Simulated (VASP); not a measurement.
# BaTiO3 with PBEsol: from relaxation to properties

How well does PBEsol reproduce what experiment finds for BaTiO3? The cell is relaxed first, and properties follow on it. The steps: relaxing cell and atoms (PBEsol), density, ELF and potential (PBEsol), bands along the symmetry lines (PBEsol), density of states (PBEsol), vibrations at Γ (PBEsol), response to an electric field (PBEsol), optical spectrum (PBEsol), band structure (PBEsol + SOC), bands along the symmetry lines (HSE06) and band structure (TB-mBJ). The start is a cell from a database of measured crystal structures.

Main program and level: VASP 6.6.1; PBEsol; plane waves and PAW (Ba_sv, Ti_sv, O), in the first sound run; inputs show where later runs differ.

**Measured values to reproduce.**

For BaTiO3, tetragonal perovskite (single powder grain about 600 x 600 x 300 nm on glass fibre, 300 K), “X-ray diffractometry for the structure determination of a submicrometre single powder grain” (2009, pmc:2678016) gives, by single-grain synchrotron X-ray diffraction: lattice constant a (a of tetragonal cell) 3.9905 ± 0.0013 Å [single submicrometre grain (600 x 600 x 300 nm), not a bulk crystal; possible size effect].

“Soft Modes and Local Structural Transitions in Pb-free Ba(Ti0.8Zr0.2)O3-x(Ba0.7Ca0.3)TiO3 (x = 0.5): Pressure- and Temperature-dependent Raman Studies” (2013, arxiv:1305.1373) reports for BaTiO3, tetragonal perovskite, by Raman, 488 nm (bulk crystal, 300 K): Raman mode (narrow mode, interpreted as E (or coupled A1)) 512 cm⁻¹ [Lorentzian fit component of overlapping modes; tentative assignment; BTO sample not …].

The database entry behind the starting cell differs from later determinations by our own check (c/a about 0.6 % short), so it need not match the best structure at ambient conditions.

### Step 1. The starting structure

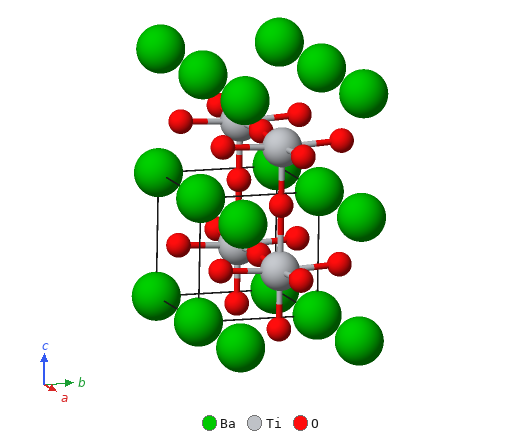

The cell as given, slightly off an axis (barium green, titanium light grey, oxygen red). 2×1×2 cells are drawn. Some periodic images of atoms are drawn too.

As a file:

```cif
data_structure
_symmetry_space_group_name_H-M 'P 1'
_symmetry_Int_Tables_number 1
_cell_length_a 3.9998
_cell_length_b 3.9998
_cell_length_c 4.0180
_cell_angle_alpha 90.000
_cell_angle_beta 90.000
_cell_angle_gamma 90.000
_cell_volume 64.28
loop_
_atom_site_label
_atom_site_type_symbol
_atom_site_fract_x
_atom_site_fract_y
_atom_site_fract_z
_atom_site_occupancy
Ba1 Ba 0.00000 0.00000 0.00000 1
Ti2 Ti 0.50000 0.50000 0.49000 1
O3 O 0.50000 0.50000 0.01900 1
O4 O 0.50000 0.00000 0.51700 1
O5 O 0.00000 0.50000 0.51700 1
```

### Step 2. Relaxing cell and atoms (PBEsol)

The start need not lie at this functional's minimum. ISIF = 3 frees volume, shape and positions, and EDIFFG sets the threshold on forces and stress at which the search stops. PBEsol restores the gradient expansion of exchange and is tuned for the cells of solids.

INCAR

```
SYSTEM = BaTiO3
PREC = Accurate
ENCUT = 520
EDIFF = 1E-06
NELM = 100
ISMEAR = 0
SIGMA = 0.05
LREAL = .FALSE.
ALGO = Normal
GGA = PS
NBANDS = 26
LORBIT = 11
LWAVE = .FALSE.
LCHARG = .FALSE.
KPAR = 4
IBRION = 2
NSW = 60
ISIF = 3
EDIFFG = -0.01
```

POSCAR

```
BaTiO3
1.0
    3.9998000000      0.0000000000      0.0000000000
    0.0000000000      3.9998000000      0.0000000000
    0.0000000000      0.0000000000      4.0180000000
Ba Ti O
1 1 3
Direct
    0.0000000000      0.0000000000      0.0000000000
    0.5000000000      0.5000000000      0.4900000000
    0.5000000000      0.5000000000      0.0190000000
    0.5000000000      0.0000000000      0.5170000000
    0.0000000000      0.5000000000      0.5170000000
```

KPOINTS

```
Automatic mesh
0
Gamma
6 6 6
0 0 0
```

PAW data sets: Ba_sv, Ti_sv and O (PBE family, release 64).

Started as:

```sh
mpirun -np 4 vasp_std
```

Output:

```text
[banner, memory and clock lines left out]
running    4 mpi-ranks, on    1 nodes
 distrk:  each k-point on    1 cores,    4 groups
 distr:  one band on    1 cores,    1 groups

 POSCAR found type information on POSCAR BaTiO
 POSCAR found :  3 types and       5 ions
|                                                                             |
|               ----> ADVICE to this user running VASP <----                  |
|                                                                             |
|     You enforced a specific xc type in the INCAR file but a different       |
|     [... a line on the potential file left out ...]
|     I HOPE YOU KNOW WHAT YOU ARE DOING!                                     |
|                                                                             |

 LDA part: xc-table for (Slater+PW92), standard interpolation
 POSCAR, INCAR and KPOINTS ok, starting setup
 FFT: planning ... GRIDC
 FFT: planning ... GRID_SOFT
 FFT: planning ... GRID
 WAVECAR not read
 entering main loop
       N       E                     dE             d eps       ncg     rms          rms(c)
DAV:   1     0.443573463066E+03    0.44357E+03   -0.21062E+04  2080   0.167E+03
DAV:   2    -0.317082700060E+01   -0.44674E+03   -0.43241E+03  2400   0.452E+02
DAV:   3    -0.500975512763E+02   -0.46927E+02   -0.46645E+02  2970   0.143E+02
DAV:   4    -0.521725313680E+02   -0.20750E+01   -0.20716E+01  3056   0.269E+01
DAV:   5    -0.522408778510E+02   -0.68346E-01   -0.68333E-01  2884   0.361E+00    0.227E+01
DAV:   6    -0.421730569023E+02    0.10068E+02   -0.60538E+01  3030   0.703E+01    0.982E+00
DAV:   7    -0.421552000204E+02    0.17857E-01   -0.10468E+01  2738   0.229E+01    0.660E+00
DAV:   8    -0.419805873491E+02    0.17461E+00   -0.10205E+00  2676   0.938E+00    0.264E+00
DAV:   9    -0.420003272783E+02   -0.19740E-01   -0.23758E-01  2746   0.311E+00    0.108E+00
DAV:  10    -0.419906845039E+02    0.96428E-02   -0.87781E-02  2728   0.248E+00    0.552E-01
DAV:  11    -0.419875892078E+02    0.30953E-02   -0.20841E-02  3188   0.119E+00    0.162E-01
DAV:  12    -0.419873043517E+02    0.28486E-03   -0.42116E-03  2678   0.648E-01    0.106E-01
DAV:  13    -0.419871822965E+02    0.12206E-03   -0.42238E-04  2716   0.173E-01    0.140E-02
DAV:  14    -0.419871842842E+02   -0.19878E-05   -0.52585E-05  2672   0.622E-02    0.193E-02
DAV:  15    -0.419871846043E+02   -0.32008E-06   -0.24111E-06  1864   0.122E-02
   1 F= -.41987185E+02 E0= -.41987185E+02  d E =-.419872E+02
 curvature:   0.00 expect dE= 0.000E+00 dE for cont linesearch  0.000E+00
 trial: gam= 0.00000 g(F)=  0.757E-02 g(S)=  0.203E-01 ort = 0.000E+00 (trialstep = 0.100E+01)
 search vector abs. value=  0.278E-01
 bond charge predicted
       N       E                     dE             d eps       ncg     rms          rms(c)
DAV:   1    -0.421249499880E+02   -0.13777E+00   -0.63529E+00  2364   0.245E+01    0.328E+00
DAV:   2    -0.420083997272E+02    0.11655E+00   -0.48442E-01  2508   0.594E+00    0.121E+00
DAV:   3    -0.419871678474E+02    0.21232E-01   -0.13517E-01  2396   0.231E+00    0.243E-01
DAV:   4    -0.419883812269E+02   -0.12134E-02   -0.24845E-02  2654   0.800E-01    0.250E-01
DAV:   5    -0.419887186550E+02   -0.33743E-03   -0.18622E-03  3050   0.358E-01    0.159E-01
DAV:   6    -0.419898030212E+02   -0.10844E-02   -0.19645E-03  2966   0.235E-01    0.922E-02
DAV:   7    -0.419900873328E+02   -0.28431E-03   -0.69673E-04  3122   0.160E-01    0.157E-02
DAV:   8    -0.419900955714E+02   -0.82385E-05   -0.46884E-05  2666   0.399E-02    0.105E-02
DAV:   9    -0.419900990743E+02   -0.35030E-05   -0.67456E-06  2836   0.173E-02    0.290E-03
DAV:  10    -0.419900991874E+02   -0.11308E-06   -0.11584E-06  1626   0.686E-03
   2 F= -.41990099E+02 E0= -.41990099E+02  d E =-.291458E-02
[... from here on, the cycles between the ionic steps are left out ...]
   3 F= -.41995063E+02 E0= -.41995063E+02  d E =-.787815E-02
   4 F= -.41997859E+02 E0= -.41997859E+02  d E =-.279603E-02
   5 F= -.41999297E+02 E0= -.41999297E+02  d E =-.423454E-02
   6 F= -.41999421E+02 E0= -.41999421E+02  d E =-.435823E-02
   7 F= -.42000386E+02 E0= -.42000386E+02  d E =-.964592E-03
   8 F= -.42000878E+02 E0= -.42000878E+02  d E =-.145656E-02
   9 F= -.42001252E+02 E0= -.42001252E+02  d E =-.374748E-03
  10 F= -.42001269E+02 E0= -.42001269E+02  d E =-.391917E-03
  11 F= -.42001528E+02 E0= -.42001528E+02  d E =-.259026E-03
  12 F= -.42001581E+02 E0= -.42001581E+02  d E =-.311123E-03
  13 F= -.42001581E+02 E0= -.42001581E+02  d E =-.311736E-03
  14 F= -.42001569E+02 E0= -.42001569E+02  d E =-.299124E-03
  15 F= -.42001581E+02 E0= -.42001581E+02  d E =-.311693E-03
  16 F= -.42001582E+02 E0= -.42001582E+02  d E =-.312143E-03
 curvature:  -0.38 expect dE=-0.234E-04 dE for cont linesearch -0.349E-06
 ZBRENT: accuracy reached
 trial: gam= 0.03260 g(F)=  0.377E-04 g(S)=  0.232E-04 ort = 0.271E-04 (trialstep = 0.110E+01)
 search vector abs. value=  0.634E-04
 bond charge predicted
       N       E                     dE             d eps       ncg     rms          rms(c)
DAV:   1    -0.420017622214E+02   -0.18045E-03   -0.17815E-02  2334   0.104E+00    0.998E-02
DAV:   2    -0.420016457467E+02    0.11647E-03   -0.75963E-04  2458   0.252E-01    0.443E-02
DAV:   3    -0.420016208838E+02    0.24863E-04   -0.18441E-04  2802   0.876E-02    0.210E-02
DAV:   4    -0.420016137875E+02    0.70964E-05   -0.39269E-05  3206   0.556E-02    0.118E-02
DAV:   5    -0.420016137197E+02    0.67794E-07   -0.57161E-06  2614   0.182E-02
  17 F= -.42001614E+02 E0= -.42001614E+02  d E =-.321075E-04
 trial-energy change:   -0.000032  1 .order   -0.000041   -0.000068   -0.000014
 step:   1.3803(harm=  1.3803)  dis= 0.00172  next Energy=   -42.001624 (dE=-0.426E-04)
 reached required accuracy - stopping structural energy minimisation
```

Wall time 2.2 min (4 MPI ranks of Intel Xeon Platinum 8259CL at 2.50GHz (Skylake/Cascade Lake), shared host); peak memory 0.92 GiB.

Lines that name or quote the potential files are left out of all logs, and their timing lines are given in words.

From OUTCAR (step 2):

```text
ion  position               nearest neighbor table
   1  0.000  0.000  0.000-   4 2.79   5 2.79   5 2.79   4 2.79   3 2.83   3 2.83   3 2.83   3 2.83
                             4 2.88   5 2.88   5 2.88   4 2.88   2 3.45   2 3.45   2 3.45   2 3.45
   2  0.500  0.500  0.490-   3 1.89   4 2.00   5 2.00   4 2.00   5 2.00   3 2.13   1 3.45   1 3.45
                             1 3.45   1 3.45   1 3.49   1 3.49   1 3.49   1 3.49
   3  0.500  0.500  0.019-   2 1.89   2 2.13   1 2.83   1 2.83   1 2.83   1 2.83
   4  0.500  0.000  0.517-   2 2.00   2 2.00   1 2.79   1 2.79   1 2.88   1 2.88
   5  0.000  0.500  0.517-   2 2.00   2 2.00   1 2.79   1 2.79   1 2.88   1 2.88

  LATTYP: Found a simple tetragonal cell.
 ALAT       =     3.9998000000
 C/A-ratio  =     1.0045502275

 Subroutine GETGRP returns: Found  8 space group operations
 (whereof  8 operations were pure point group operations)

The static configuration has the point symmetry C_4v.

 Found     40 irreducible k-points:

   k-points           NKPTS =     40   k-points in BZ     NKDIM =     40   number of bands    NBANDS=     26

   dimension x,y,z NGX =    30 NGY =   30 NGZ =   30
   dimension x,y,z NGXF=    60 NGYF=   60 NGZF=   60

   ENCUT  =  520.0 eV  38.22 Ry    6.18 a.u.   7.44  7.44  7.47*2*pi/ulx,y,z

   NELECT =      40.0000    total number of electrons

 k-points in reciprocal lattice and weights: Automatic mesh
   0.00000000  0.00000000  0.00000000       0.005
   0.16666667  0.00000000  0.00000000       0.019
   0.33333333  0.00000000  0.00000000       0.019
   0.50000000  0.00000000  0.00000000       0.009
   0.16666667  0.16666667  0.00000000       0.019
   0.33333333  0.16666667  0.00000000       0.037
   0.50000000  0.16666667  0.00000000       0.019
   0.33333333  0.33333333  0.00000000       0.019
   0.50000000  0.33333333  0.00000000       0.019
[...]
0.50000000  0.33333333  0.50000000       0.019
   0.50000000  0.50000000  0.50000000       0.005

 average (electrostatic) potential at core
       1 -32.7803       2 -76.5780       3 -69.8328       4 -69.6369       5 -69.6369

 E-fermi :   4.1166

 k-point     1 :       0.0000    0.0000    0.0000
  band No.  band energies     occupation
    ...
     16       2.3397      2.00000
     17       2.5457      2.00000
     18       3.2639      2.00000
     19       3.3794      2.00000
     20       3.3794      2.00000
     21       5.5721      0.00000
     22       5.9749      0.00000
     23       5.9749      0.00000
     24       7.9517      0.00000
     25       8.0639      0.00000
    ...

 k-point     2 :       0.1667    0.0000    0.0000
  band No.  band energies     occupation
    ...
     16       2.1182      2.00000
     17       2.3842      2.00000
     18       2.8263      2.00000
     19       3.1098      2.00000
     20       3.2402      2.00000
     21       5.9777      0.00000
     22       6.1363      0.00000
     23       6.2249      0.00000
     24       8.0345      0.00000
     25       8.6444      0.00000
    ...

 k-point     3 :       0.3333    0.0000    0.0000
  band No.  band energies     occupation
    ...
     16       1.8883      2.00000
     17       1.9773      2.00000
     18       2.2176      2.00000
     19       2.7336      2.00000
     20       2.8996      2.00000
     21       6.0597      0.00000
     22       6.9831      0.00000
     23       6.9975      0.00000
     24       8.0211      0.00000
     25       9.4425      0.00000
    ...

  Total        0.0032107      0.0032107     -0.0110091      0.0000000      0.0000000      0.0000000
  in kB        0.0802964      0.0802964     -0.2753287      0.0000000      0.0000000      0.0000000
  external PRESSURE =      -0.0382453 kB  Pullay stress =       0.0000000 kB

  energy-cutoff  :      520.00
  volume of cell :       64.06
      direct lattice vectors                 reciprocal lattice vectors
     3.968206715  0.000000000  0.000000000     0.252003001  0.000000000  0.000000000
     0.000000000  3.968206715 -0.000000000     0.000000000  0.252003001 -0.000000000
     0.000000000  0.000000000  4.068384146     0.000000000  0.000000000  0.245797831

 POSITION                                       TOTAL-FORCE (eV/Angst)
 -----------------------------------------------------------------------------------
      0.00000      0.00000      4.06218         0.000000     -0.000000     -0.003458
      1.98410      1.98410      1.95982         0.000000      0.000000      0.000916
      1.98410      1.98410      0.11880         0.000000      0.000000      0.005971
      1.98410      0.00000      2.10255         0.000000     -0.000000     -0.001714
      0.00000      1.98410      2.10255        -0.000000     -0.000000     -0.001714
 -----------------------------------------------------------------------------------
    total drift:                                0.000000      0.000000      0.000188

  FREE ENERGIE OF THE ION-ELECTRON SYSTEM (eV)
  ---------------------------------------------------
  free  energy   TOTEN  =       -42.0016137197 eV

  energy  without entropy=      -42.0016137197  energy(sigma->0) =      -42.00161372

 reached required accuracy - stopping structural energy minimisation

 total charge
# of ion       s       p       d       tot
------------------------------------------
    1        2.003   5.634   0.339   7.975
    2        2.223   6.283   1.771  10.277
    3        1.564   3.449   0.000   5.013
    4        1.559   3.452   0.000   5.011
    5        1.559   3.452   0.000   5.011
--------------------------------------------------
tot          8.907  22.271   2.110  33.287

[... 3 further parts left out ...]
```

CONTCAR:

```
BaTiO3
   1.00000000000000
     3.9682067145729900    0.0000000000000000    0.0000000000000000
     0.0000000000000000    3.9682067145729900   -0.0000000000000000
     0.0000000000000000    0.0000000000000000    4.0683841464017725
  Ba              Ti              O
     1     1     3
Direct
     0.0000000000000000    0.0000000000000000    0.9984746543865040
     0.5000000000000000    0.5000000000000000    0.4817189876598816
     0.5000000000000000    0.5000000000000000    0.0291996138004697
     0.5000000000000000    0.0000000000000000    0.5168033720765755
     0.0000000000000000    0.5000000000000000    0.5168033720765755
```

The gap is read on the k-mesh alone, so it is an upper bound where the band edges lie off the mesh. Harder data sets than Ba_sv exist (the GW ones), and pressures, volumes and forces can shift noticeably with them. The PAW data sets were made with PBE, which is usual practice but a small mismatch for other functionals. The run keeps the 8 symmetry operations of its start, so it cannot find a distortion of lower symmetry.

The steps of the relaxation:

| step | energy less that of the first step (eV) | largest force (eV/Å) | pressure (GPa) | volume (Å³) |
| --- | --- | --- | --- | --- |
| 1 | 0.0000 | 0.3240 | -2.04 | 64.28 |
| 2 | -0.0029 | 0.0379 | 2.57 | 62.77 |
| 3 | -0.0079 | 0.1462 | 0.49 | 63.43 |
| 4 | -0.0107 | 0.0854 | 0.33 | 63.57 |
| 5 | -0.0121 | 0.0957 | 0.10 | 63.83 |
| 6 | -0.0122 | 0.0940 | 0.11 | 63.78 |
| 7 | -0.0132 | 0.0557 | -0.09 | 63.91 |
| 8 | -0.0137 | 0.0651 | -0.35 | 64.08 |
| 9 | -0.0141 | 0.0540 | 0.24 | 63.92 |
| 10 | -0.0141 | 0.0551 | 0.17 | 63.95 |
| 11 | -0.0143 | 0.0267 | 0.09 | 63.99 |
| 12 | -0.0144 | 0.0254 | 0.04 | 64.02 |
| 13 | -0.0144 | 0.0246 | 0.03 | 64.02 |
| 14 | -0.0144 | 0.0206 | 0.05 | 64.00 |
| 15 | -0.0144 | 0.0242 | 0.05 | 64.02 |
| 16 | -0.0144 | 0.0246 | 0.05 | 64.02 |
| 17 | -0.0144 | 0.0060 | 0.00 | 64.06 |

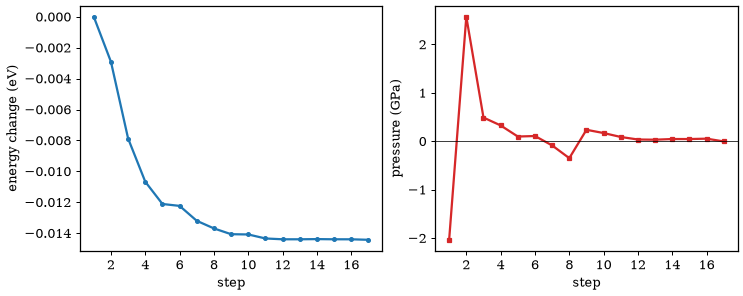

Energy and pressure along the relaxation.

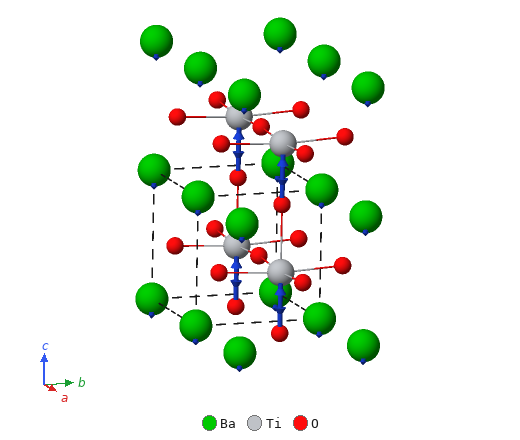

Displacements in the relaxation, exaggerated, measured against the changing cell; the longest in the cell stands for 0.04 Å. 2×1×2 cells are drawn. Some periodic images of atoms are drawn too.

| conventional cell, symmetrised | before | after | change |
| --- | --- | --- | --- |
| a (Å) | 4.000 | 3.968 | -0.8 % |
| b (Å) | 4.000 | 3.968 | -0.8 % |
| c (Å) | 4.018 | 4.068 | +1.3 % |
| volume (Å³/atom) | 12.86 | 12.81 | -0.3 % |

The atoms that moved most (Å, as changes of fractional coordinates times the final cell):

| atom | dx | dy | dz | length |
| --- | --- | --- | --- | --- |
| O3 | 0.000 | 0.000 | 0.041 | 0.041 |
| Ti2 | 0.000 | 0.000 | -0.034 | 0.034 |
| Ba1 | 0.000 | 0.000 | -0.006 | 0.006 |

The relaxed structure:

```
Ba Ti O
1.0
     3.96821    0.00000    0.00000
     0.00000    3.96821    0.00000
     0.00000    0.00000    4.06838
Ba Ti O
1 1 3
Direct
  0.00000 0.00000 0.99847
  0.50000 0.50000 0.48172
  0.50000 0.50000 0.02920
  0.50000 0.00000 0.51680
  0.00000 0.50000 0.51680
```

Numbers from this step:

```yaml
electrons: 40
bands: 26
irreducible_k_points: 40
symmetry_operations: 8
free_energy_toten: -42.00 eV
fermi_energy: 4.117 eV
pressure: -0.003825 GPa
metallic: no
valence_top_at_k: 0.5, 0.5, 0.5
conduction_bottom_at_k: 0, 0, 0
least_direct_gap_at_k: 0, 0, 0
scf_cycles_over_all_ionic_steps: 113
gap_on_the_k_mesh: 1.761 eV
least_direct_gap_on_the_k_mesh: 2.193 eV
```

It ends with a largest force of 0.006 eV/Å and a pressure of 0.00 GPa. The volume lies -0.3 % from that of the database's start, which holds the thermal and zero-point expansion of its experiment.

(Continued in part 2 of 9.)

[Lines on the potential files, build, host, timing and source positions are cut from VASP's logs without a mark.]

[Logs are printed without paths, hosts, clocks, repeated set-up lines and the standing remarks that a program may print on its own settings, such as how far it seeks lower states.]

[Hosts, paths, dates, database ids (printed as entryN), source tags and the programs' standing remarks are cut or masked in the printed files.]

[A measured line is paired with the nearest computed mode of its activity, which favours agreement.]

[In band tables of VASP the shares of atoms and orbitals are scaled to a sum of 1 inside the atoms' spheres.]
